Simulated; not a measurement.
## Run report: GeSi26C27, single-point calculation (part 1 of 2)

The run: single-point calculation of GeSi26C27 (defect cell, 54 atoms in the cell). Method and program: DFT PBE, scalar-relativistic, plane waves, PAW, spin-polarised.

The structure derives from an entry of the Crystallography Open Database.

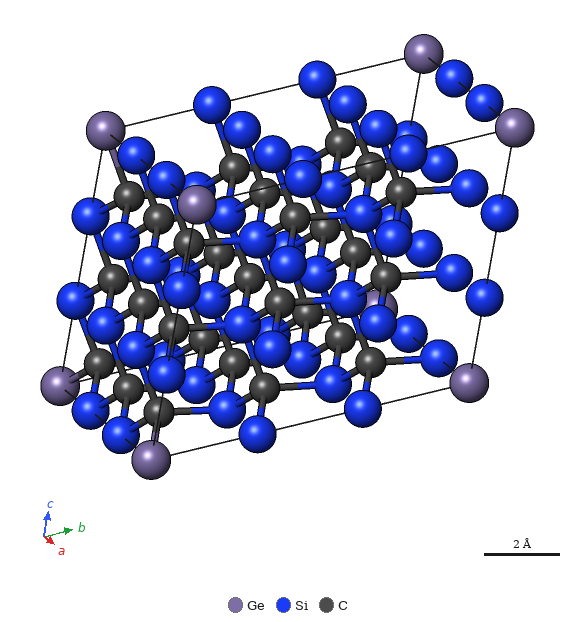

Fig. 1: The structure as given in the input (ball-and-stick view of the cell of the calculation, seen slightly off an axis). An atom can appear more than once, as a periodic image. Near neighbours in the periodic cell (some may lie outside the picture): Ge has 4 C at 1.95 Å; Si has 4 C at 1.87 to 1.89 Å; C has 1 Ge at 1.95 Å and 3 Si at 1.87 Å; C has 4 Si at 1.88 to 1.89 Å.

## The input
```yaml
crystal:
  lattice:
    - [0.0, 6.537, 6.537]
    - [6.537, 0.0, 6.537]
    - [6.537, 6.537, 0.0]
  atoms:
    - { symbol: Ge, position: [-0.0001024715, 0.0005580355, -0.0003117329] }
    - { symbol: Si, position: [0.0001107173, 0.0007565798, 0.3339357938] }
    - { symbol: Si, position: [0.0001240202, 0.0007963638, 0.664937403] }
    - { symbol: Si, position: [8.52215e-05, 0.3348904246, -0.0001240152] }
    - { symbol: Si, position: [-4.37898e-05, 0.3339100567, 0.3329712229] }
    - { symbol: Si, position: [7.05463e-05, 0.3349090063, 0.6649697863] }
    - { symbol: Si, position: [7.08328e-05, 0.6658816066, -0.0001698963] }
    - { symbol: Si, position: [1.15473e-05, 0.6659032503, 0.3340194141] }
    - { symbol: Si, position: [-6.44468e-05, 0.6672440651, 0.6663451069] }
    - { symbol: Si, position: [0.3342607657, 0.0007287046, -0.0001224077] }
    - { symbol: Si, position: [0.3332394444, 0.0006189353, 0.3329868503] }
    - { symbol: Si, position: [0.3342640029, 0.0007401466, 0.6649822898] }
    - { symbol: Si, position: [0.3332667418, 0.3338940168, -0.0002842375] }
    - { symbol: Si, position: [0.3332305155, 0.333909898, 0.3329823336] }
    - { symbol: Si, position: [0.3332042608, 0.3338756905, 0.6664175709] }
    - { symbol: Si, position: [0.3342286232, 0.6658927695, -9.82087e-05] }
    - { symbol: Si, position: [0.3331941825, 0.6672426827, 0.3330062876] }
    - { symbol: Si, position: [0.3332001678, 0.6672560665, 0.6663910912] }
    - { symbol: Si, position: [0.6652199044, 0.0008061627, -0.0001733673] }
    - { symbol: Si, position: [0.6652091485, 0.0007845196, 0.3339575594] }
    - { symbol: Si, position: [0.6666022833, 0.0005805114, 0.6663372089] }
    - { symbol: Si, position: [0.6652403714, 0.3349942143, -0.0001391589] }
    - { symbol: Si, position: [0.666590931, 0.3338735628, 0.3330129846] }
    - { symbol: Si, position: [0.666625988, 0.3338785103, 0.6663735102] }
    - { symbol: Si, position: [0.6666154725, 0.6672810255, -0.0003805771] }
    - { symbol: Si, position: [0.6665721971, 0.6672836035, 0.3329756344] }
    - { symbol: Si, position: [0.6665700263, 0.6672969603, 0.66633586] }
    - { symbol: C, position: [0.086102196, 0.0867934512, 0.0858613771] }
    - { symbol: C, position: [0.0833403595, 0.0839908487, 0.4162198993] }
    - { symbol: C, position: [0.0861399824, 0.0868121228, 0.74104193] }
    - { symbol: C, position: [0.0833275335, 0.4171459626, 0.0831032283] }
    - { symbol: C, position: [0.0833084106, 0.4171741611, 0.4162477423] }
    - { symbol: C, position: [0.0831823906, 0.4171213988, 0.7497919158] }
    - { symbol: C, position: [0.0860800172, 0.7420629711, 0.08581801] }
    - { symbol: C, position: [0.0831647994, 0.7506374198, 0.4162807455] }
    - { symbol: C, position: [0.0831822972, 0.7506477817, 0.7497362042] }
    - { symbol: C, position: [0.4165072864, 0.0839858081, 0.0830956427] }
    - { symbol: C, position: [0.4164925956, 0.0840112765, 0.4162314592] }
    - { symbol: C, position: [0.4165279667, 0.0838229773, 0.7497563071] }
    - { symbol: C, position: [0.416505634, 0.4171706227, 0.0830786218] }
    - { symbol: C, position: [0.4165725667, 0.4172177674, 0.4163705923] }
    - { symbol: C, position: [0.4166022167, 0.4172179766, 0.7497129253] }
    - { symbol: C, position: [0.4165050603, 0.7506229688, 0.0829382782] }
    - { symbol: C, position: [0.4165649159, 0.7505828557, 0.4163206218] }
    - { symbol: C, position: [0.4165144229, 0.750655447, 0.7497420315] }
    - { symbol: C, position: [0.7413096622, 0.0868345734, 0.0858678423] }
    - { symbol: C, position: [0.749967562, 0.0838435875, 0.4162662938] }
    - { symbol: C, position: [0.749991176, 0.0838722852, 0.7497252808] }
    - { symbol: C, position: [0.7499705204, 0.4171997314, 0.0829297649] }
    - { symbol: C, position: [0.7499212223, 0.4172646435, 0.4163021224] }
    - { symbol: C, position: [0.749960404, 0.417229477, 0.7497265905] }
    - { symbol: C, position: [0.7499457895, 0.7506482412, 0.082942264] }
    - { symbol: C, position: [0.7499303048, 0.7507093366, 0.4162466816] }
    - { symbol: C, position: [0.7499277071, 0.7506003306, 0.7496630092] }
magnetization:
  spin_polarized: true
basis:
  ecutwfc: 420
  fft_grid_basis: typed
kpoints:
  mp_grid: { grid: [2, 2, 2] }
hamiltonian:
  xc: pbe
  pseudopotentials: { kind: paw }
scf:
  occupations: { method: gaussian, width: 0.05 }
  n_extra_bands: 20
output:
  forces: true
  stress: false
  eigenvalues: true
  bader: false
  write_density: false
  volumetric_format: npy
  populations: true
  band_densities: [{ e_range: [-1.28, -0.67] }, { e_range: [0.67, 1.28] }]
  dos:
    e_range: [-30, 8]
    de: 0.02
    method: { smearing: { sigma: 0.03, scheme: gaussian } }
    projected: { site_lists: { C: [C], Ge: [Ge], Si: [Si] } }
checkpoint:
  read: start.run
  write: ck
  compress: false
  write_wavefunctions: false
  write_every: 100000
```

Launched with:
```bash
dft run input.yaml --threads 4 --pin off --max-ram 10240MiB --backend cpu --events-out ev --progress --plain --runs-dir out
```

## What the program printed
```
Warning: checkpoint.read: spin seed differs: saved a98b24f8ca70…, current fabeab18c3a5…; the loaded state replaces the seed-built initial guess (but the starting_ns of a DFT+U solve that opens without the state's occupation matrices), so the run may converge into the producing seed's basin, or, where the symmetry group that follows from this deck's starting moments and starting_ns does not hold the saved magnetisation, lose that magnetisation at its first build. Where atoms have moved since the state was saved, this difference can also decide whether moments are moved with them. A self-consistent run of this deck without the state starts from its starting moments and, under a DFT+U term, its starting_ns
scf.n_extra_bands = 20 over 113 filled bands (N_el = 226.0): the run solves 133 bands
Engine: dft, x86_64-unknown-linux-gnu
Pseudopotentials: kind: paw
Pseudopotential: Ge, paw, valence charge 14, recommended cutoff 420 eV (normal), Ge.paw
Pseudopotential: Si, paw, valence charge 4, recommended cutoff 420 eV (normal), Si.paw
Pseudopotential: C, paw, valence charge 4, recommended cutoff 420 eV (normal), C.paw
Functional definition: PBE
  parameter kappa = 0.804
  parameter beta = 0.06672455060314922
  exchange = pbe_x(kappa = kappa, mu = beta*pi^2/3)
  correlation = pbe_c(beta = beta)
Crystal: 54 atoms, lattice volume = 558.683 Å³
Basis set: ecut = 420 eV, 10969 PW (Γ), exchange–correlation on 128×128×128 points (8 copies of the dense FFT grid, shifted against one another)
Bands: 133, of which v1, the nominal top of the filled ones, is band 113 counted from 1 (112 counted from 0)
Symmetry: 1 space group operations
Space group: P1 (ITA 1), of the structure as read, at distance tolerance 8.2e-5 Å
k-points: 8
Non-local potential: Ge, projectors of the file, l = 0: 2, l = 1: 2, l = 2: 3, l = 3: 1
Non-local potential: Si, projectors of the file, l = 0: 2, l = 1: 2, l = 2: 2
Non-local potential: C, projectors of the file, l = 0: 2, l = 1: 2, l = 2: 1
PAW form: soft (Blöchl's): semilocal exchange-correlation on the pseudo side does not see the compensation charge
PAW one-centre angular grid: Ge, 590 points (default); XC on 64 Gauss nodes
PAW one-centre angular grid: Si, 110 points (default); XC on 64 Gauss nodes
PAW one-centre angular grid: C, 110 points (default); XC on 64 Gauss nodes
Initial density: read from a saved state, or passed on in memory by an earlier SCF of this step, an earlier step, the calling program or the single point that the run made first
Stability of the state it starts from, as read at its close in the collinear treatment: not read negative (Ritz values of 1 − χ₀K, real part plus size of imaginary part, from 0.69 to 0.91, by its mixing steps under no symmetry); its run was given moments
Initial wavefunctions: pseudopotential atomic-orbital guess
Functional: x = pbe(κ = 0.804, μ = 0.2195149727645171), c = pbe(β = 0.06672455060314922)
iter 1 solved again at ethr=6.18e-8 eV; its pass at ethr=3.10e-3 eV (dr2=1.40e-4 eV) is discarded
SCF iter   1: F=—  HF=-27610.677954 eV  |F-HF|=—  |Δ(HF+E_count)|=         —  Δρ=2.59e-7 (↑2.53e-7 ↓2.59e-7)  dr2=6.78e-10  dr2_m=1.48e-10  M=0.000 μB ∫|m|=0.000 μB  β_m=0.30  ethr=6.18e-8  ⟨swp⟩=4.2  Hψ=17244  notcnv=0
eigensolver tolerance schedule: the retry pair's looser diagonalisation over-reported the residual by 206125.00 of it (diagonalisation noise at an unbounded share of the residual, at the tolerance the schedule requests for it); recorded, not acted on — ethr = c·dr2/N_el stays at c = 1.0e-1
preconditioner: auto → Resta (q_TF=auto, 2.346 Å⁻¹)  ε∞=6.1  [insulator: Δε(μ)=1.362 eV  Ē_g=10.232 eV  σ=0.050 eV  W_gap=1.00  n_scr=112 (ndim 8)  ℏωp=23.1 eV  f_vac=0.000  D(μ)=0.00/eV (n_scr^D=0)  ε∞_Penn≈6.1]
spin=Collinear: Resta preconditioning applied to the charge; magnetization (m = ρ↑ − ρ↓) channel mixes plain (no charge-response kernel on spin).
SCF iter   2: F=—  HF=-27610.678222 eV  |F-HF|=—  |Δ(HF+E_count)|=   2.68e-4  Δρ=2.01e-7 (↑2.01e-7 ↓1.88e-7)  dr2=2.07e-10  dr2_m=9.07e-11  M=0.000 μB ∫|m|=0.000 μB  β_m=0.30  ethr=1.00e-12  ⟨swp⟩=9.4  Hψ=9284  notcnv=0
SCF iter   3: F=-27610.678222 eV  HF=-27610.678222 eV  |F-HF|=9.09e-11  |Δ(HF+E_count)|=  7.28e-11  Δρ=1.48e-7 (↑1.48e-7 ↓1.44e-7)  dr2=9.50e-11  dr2_m=5.87e-11  M=0.000 μB ∫|m|=0.000 μB  ethr=1.00e-12  ⟨swp⟩=1.0  Hψ=4320  notcnv=0
SCF 1 converged in 3 iterations: F = -27610.678222 eV  dr2 = 9.50e-11
  greatest PAW one-centre occupation: 0.998 electrons in one spin orbital (limit 2), on the Ge atom at site 0 (counted from 0), in its partial waves of l = 2
SCF converged after 3 iterations
Magnetization: 0.0000 μB (113.0000 up, 113.0000 down)
Absolute magnetization: 0.0000 μB (∫|ρ↑−ρ↓|, with the PAW one-centre terms)
Spin contamination: 0.0000 ħ² per cell (⟨S²⟩ above its minimum at these occupations)
Per-site moments (μB) at R_I (Å): [(-6.289960319938785e-7, 0.8048668972065419), (-1.3393105975802203e-7, 0.7727322156736457), (-1.347732436204027e-7, 0.7729211165037032), (-1.3455353944479058e-7, 0.7727985833985236), (-1.1746296441974887e-9, 0.7780051369208061), (-1.3440527419203193e-7, 0.7728004264070665), (-1.3488007397617302e-7, 0.7730466598626605), (-1.3585904293898403e-7, 0.773120818093273), (4.2842569490122245e-9, 0.7784405424694933), (-1.357148008122614e-7, 0.772990785764761), (-1.1579377744151417e-9, 0.7780739854817025), (-1.355712171197869e-7, 0.7728868907524407), (-2.07837297959802e-9, 0.778037392376752), (-1.3431586632923455e-9, 0.7781005047569661), (-4.732620140888944e-9, 0.778484270208694), (-1.3458995521669907e-7, 0.7729539168996573), (-3.948036127228651e-9, 0.7784937119468224), (-4.081535823400156e-9, 0.7784717807644397), (-1.3528216296161836e-7, 0.7729952062522133), (-1.340695686070774e-7, 0.7727752497152574), (4.714962068600202e-9, 0.7783543985710807), (-1.3517385972742076e-7, 0.7729979633379178), (-4.076482926360412e-9, 0.7784488574324085), (-4.562636755793647e-9, 0.7784355070823326), (3.96189703414513e-9, 0.7782803961367974), (-4.302390317322026e-9, 0.7784387901860711), (5.4660330374626176e-9, 0.7783793754917977), (1.029314714222271e-6, 0.7727322156736457), (2.1358060193265852e-7, 0.7744253748113156), (1.03007726147554e-6, 0.7728004264070665), (2.1894375094408198e-7, 0.7744494794032163), (2.112824360579448e-7, 0.774439887653697), (2.456499776155985e-7, 0.778484270208694), (1.0373447178607965e-6, 0.7729539168996573), (2.4108989698127993e-7, 0.7785076338066704), (2.420504447664688e-7, 0.7784717807644397), (2.1631423577263274e-7, 0.7744105386670915), (2.1287591364849262e-7, 0.7744226948576446), (2.462962310619399e-7, 0.778580251472435), (2.1674017226638544e-7, 0.7744401206100765), (-7.896720815272435e-8, 0.7784732932358689), (-7.935516534014118e-8, 0.7784249438556073), (2.4287661100012023e-7, 0.7785651166546169), (-7.869924570731228e-8, 0.7784387901860711), (2.4146066496617265e-7, 0.7785892705084511), (1.0362273808556176e-6, 0.7727752497152574), (2.4172235995988527e-7, 0.7785094999384108), (2.4304542841314157e-7, 0.7784355070823326), (2.4340156081085063e-7, 0.7784457796481563), (-7.877477196680094e-8, 0.7784488574324085), (2.4300552740565787e-7, 0.7785358707248711), (2.416945843654495e-7, 0.7784795513223662), (2.426786091152956e-7, 0.7785870678465105), (-2.50889351676432e-8, 0.7782803961367974)]
Free energy (F): -27610.678222 eV
Harris-Foulkes:  -27610.678222 eV  (|F-HF|=9.09e-11)
Internal energy: -27610.678222 eV  (E = F + TS)
E sigma→0 (E₀):  -27610.678222 eV
Fermi energy:    10.317450 eV
--- Per-component energies (eV) ---
  E_band       = 661.158282
  E_kinetic    = 3739.866393
  E_local      = -5750.937933  (includes V_loc(G=0)·N_el)
  E_nonlocal   = 1797.914228
  E_hartree    = 2205.468962
  E_xc         = -2869.733456
  E_vxc        = -2971.955885  (∫ρ·V_xc dr)
  E_paw        = -18036.982445  (= ΣΔE_a)
  E_vpaw       = -564.667112  (= ΣTr[D̂ρ^β])
  E_aug_tail   = 0.000798  (compensation charges beyond the density's cutoff)
  E_ewald      = -8696.274767
  E_smearing   = -0.000000  (= −TS)
  E_closure    = -0.000000  (closes the sum)
  Σ components = -27610.678222   (vs F -27610.678222, Δ=0.00e0)
```

The run behind this (54 atoms in its input, 3 SCF iterations) needed 15 s of wall time on 4 threads of Intel Xeon 6975P-C (Granite Rapids), with a peak memory of 2.8 GiB. The host was shared, so the time is rough. The program was a development build.
